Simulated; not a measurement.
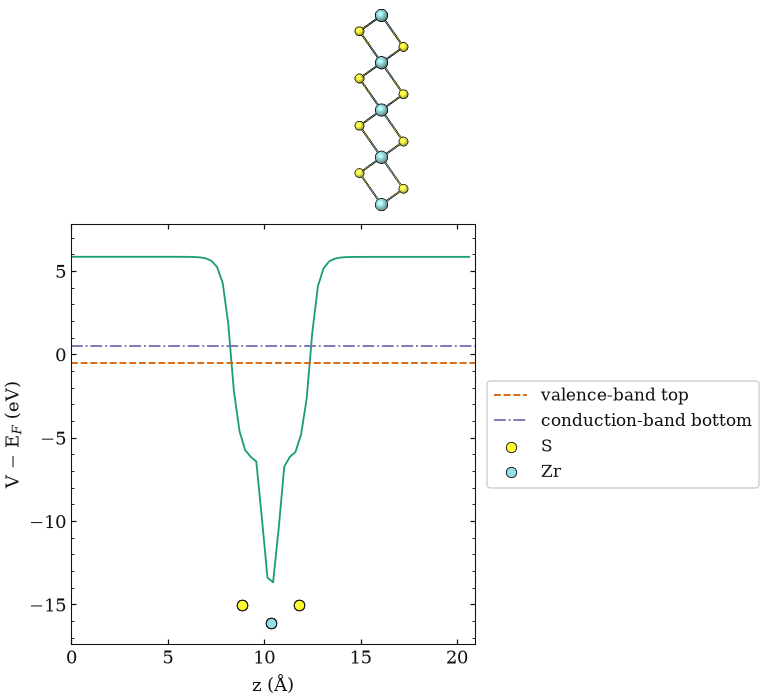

Plane-averaged electrostatic potential energy of an electron across the slab; circles at the bottom mark the heights of the atoms. The structure is drawn too.

This input was run:

```
crystal:
  lattice:
    - [7.2700394428, 0.0, 0.0]
    - [-3.6350197214, 6.296038844, 0.0]
    - [0.0, 0.0, 20.921408756]
  atoms:
    - { symbol: S, position: [0.3333333333, 0.1666666667, 0.3823834281] }
    - { symbol: S, position: [0.3333333333, 0.6666666667, 0.3823834281] }
    - { symbol: S, position: [0.8333333333, 0.1666666667, 0.3823834281] }
    - { symbol: S, position: [0.8333333333, 0.6666666667, 0.3823834281] }
    - { symbol: Zr, position: [-2.22858e-05, -0.0001047579, 0.4522615024] }
    - { symbol: Zr, position: [-9.01773e-05, 0.4997517335, 0.4524896886] }
    - { symbol: Zr, position: [0.4998988758, -0.0002538626, 0.4524900767] }
    - { symbol: Zr, position: [0.4999645902, 0.4999026318, 0.4522607415] }
    - { symbol: S, position: [0.1666871758, 0.3330973003, 0.5222150723] }
    - { symbol: S, position: [0.1665643502, 0.8334667573, 0.5223548454] }
    - { symbol: S, position: [0.6665281852, 0.3335056254, 0.5223291077] }
    - { symbol: S, position: [0.6667358699, 0.8331492748, 0.5222181736] }
basis:
  ecutwfc: 420
kpoints:
  mp_grid: { grid: [3, 3, 1] }
hamiltonian:
  xc: pbe
  dispersion: d3bj
scf:
  occupations: { method: gaussian, width: 0.05 }
output:
  forces: true
  eigenvalues: true
  write_density: true
  volumetric_format: npy
efield:
  axis: 3
  dipole_correction: true
  ramp_width: 0.04
```

Command:
```bash
dft run input.yaml --threads 2 --pin off --max-ram 6144MiB --backend cpu --events-out ev --progress --plain --runs-dir out
```

What are the ionisation potential and the electron affinity of the slab?

From the vacuum level at the right face the ionisation potential is 6.37 eV and the electron affinity 5.32 eV; the left face gives the same. The slab's gap, their difference before rounding, is 1.06 eV. The two vacuum levels agree, so the slab has no net dipole along its normal.

How thick are slab and vacuum?

The outermost atoms are 2.9 Å apart, which leaves 18.0 Å of vacuum in a cell 20.9 Å high.

The PBE+D3(BJ) single point behind this (12 atoms in its input) took 18 s of wall time on 2 threads of Arm Neoverse V1, with a peak memory of 1.1 GiB. The host was shared with other jobs. The program was a development build.
